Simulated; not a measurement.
# CaC₂: the ⁴³Ca central transition at 9.4 and 18.8 T

CaC₂, trigonal, space group R3̄m (No. 166). The field gradients at the nuclei come from a PBE calculation by the program. ⁴³Ca has spin 7/2. Drawn is its central transition under fast spinning, to second order in the quadrupolar coupling, with 0.57 ppm of broadening; dotted lines mark the isotropic shift.

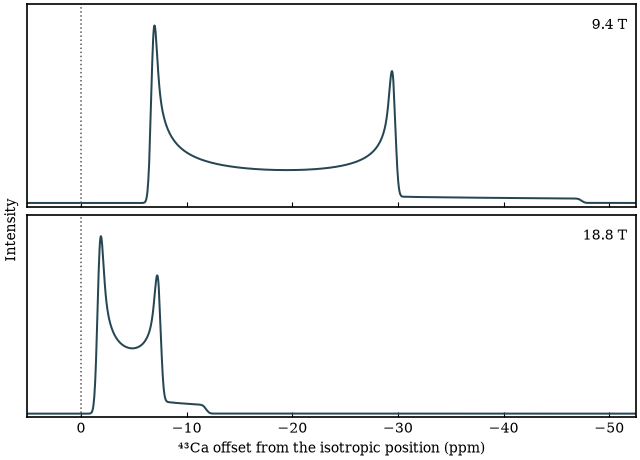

| site | neighbours | atoms in the computed cell | C_Q (MHz) | η |
| --- | --- | --- | --- | --- |
| Ca | six C at 2.62 Å | 1 | 2.32 | 0.00 |

One site gives one such line: its steps and horns come from crystallites in all orientations, not from several sites. The second-order effect pulls the line to the right of its isotropic position, the centre of gravity of Ca by 19.0 ppm at 9.4 T and by 4.7 ppm at 18.8 T. In ppm it falls with the square of the field, so the line also narrows by the same factor, 4.0. The structure is taken as given: this run doesn't tell whether it is the form that the compound takes at room conditions.

Measured cost: 1.2 s on 2 threads of Arm Neoverse V2, shared host (SCF and fields at the nuclei, PBE, CaC2, 3 atoms, k-mesh 7×7×7, cutoff 420 eV).
